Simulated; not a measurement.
**Run report: NbS₃ (charge −1), single-point calculation**

- system: NbS₃, charge −1
- method: UKS PBE0-D4/def2-SVP

The geometry comes from this level: PBE-D4/def2-SVPD.

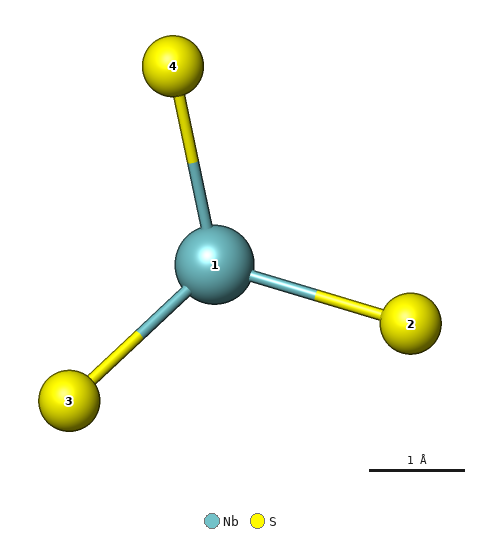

Figure 1. The input geometry (ball-and-stick view, seen at a tilt; atoms are numbered from 1 in the order of the input). Sticks mark near contacts. Bond lengths as drawn: Nb–S 2.22 Å.

## Input file
```yaml
crystal:
  periodic: [false, false, false]
  atoms:
    - {symbol: Nb, position_ang: [-0.235867, -0.418977, -0.016656]}
    - {symbol: S, position_ang: [0.872019, -0.382845, 1.912002]}
    - {symbol: S, position_ang: [-1.771605, 1.186527, -0.127475]}
    - {symbol: S, position_ang: [1.135453, -0.384705, -1.767871]}
basis:
  gaussian: {orbitals: def2-SVP}
total_charge: -1
magnetization: {spin_polarized: true, initial_magnetization: 0}
hamiltonian: {xc: pbe0, dispersion: d4}
output: {orbitals: {seedname: orbitals}}
```

Hardware: 4 threads of Arm Neoverse V2, 95 GiB of memory available, shared host.

Run as:
```bash
dft run in.yaml --threads 4 --pin off --events-out ev --progress --plain --max-ram 3916MiB
```

## Output
```
Functional definition: PBE0
  name "PBE0"
  cite "Adamo & Barone, J. Chem. Phys. 110, 6158 (1999) doi:10.1063/1.478522"
  cite "Perdew, Burke & Ernzerhof, Phys. Rev. Lett. 77, 3865 (1996) doi:10.1103/PhysRevLett.77.3865"
  parent pbe
  parameter a = 0.25
  parameter kappa = 0.804
  parameter beta = 0.06672455060314922
  exchange = (1 - a)*pbe_x(kappa = kappa, mu = beta*pi^2/3) + a*exact_x
  correlation = pbe_c(beta = beta)
801 factors; integrals over basis functions are off by at most 9.7e-4 eV
mean field evaluation 1: about -34037.1062 eV, gradient 2.3e1 eV
mean field evaluation 2: about -33932.6811 eV, gradient 1.4e2 eV
mean field evaluation 4: about -34040.3482 eV, gradient 1.9e0 eV
mean field evaluation 8: about -34040.3704 eV, gradient 4.7e-2 eV
mean field evaluation 16: about -34040.3704 eV, gradient 1.7e-5 eV
mean field -34040.37037437 eV, -1250.9605378662 hartree, gradient 1.7e-5 eV, S^2 0.000000; 1 other end points of the search recorded, 0 dependent functions left out
reference -34040.37041496 eV, -1250.9605393579 hartree; 31, 31 occupied and 54, 54 virtual orbitals, 801 factors
Total energy: -34040.54615090 eV, -1250.9669975347 hartree
```

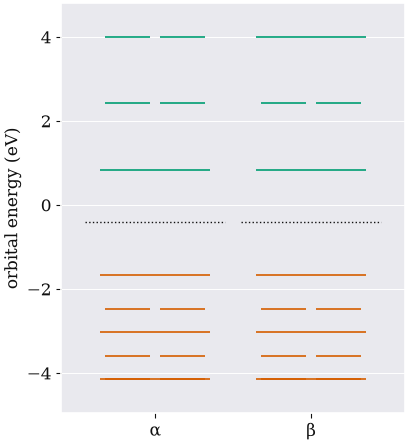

Figure 2. Orbital energies near the frontier for α and β spins; the dotted line parts filled from empty levels, and levels within 0.02 eV of each other stand side by side. α: highest filled −1.67 eV, lowest empty 0.84 eV, 2.51 eV apart; β: highest filled −1.67 eV, lowest empty 0.84 eV, 2.51 eV apart.

## Results in brief

- outcome: converged
- total energy: −34040.5462 eV
- mean-field energy: −34040.3704 eV
- dispersion energy: −0.1757 eV
- SCF solution under orbital rotations: stable
- HOMO: −1.67 eV
- LUMO: 0.84 eV
- wall time: 2 s (CPU time 7.3 s)
- peak memory: 0.25 GiB
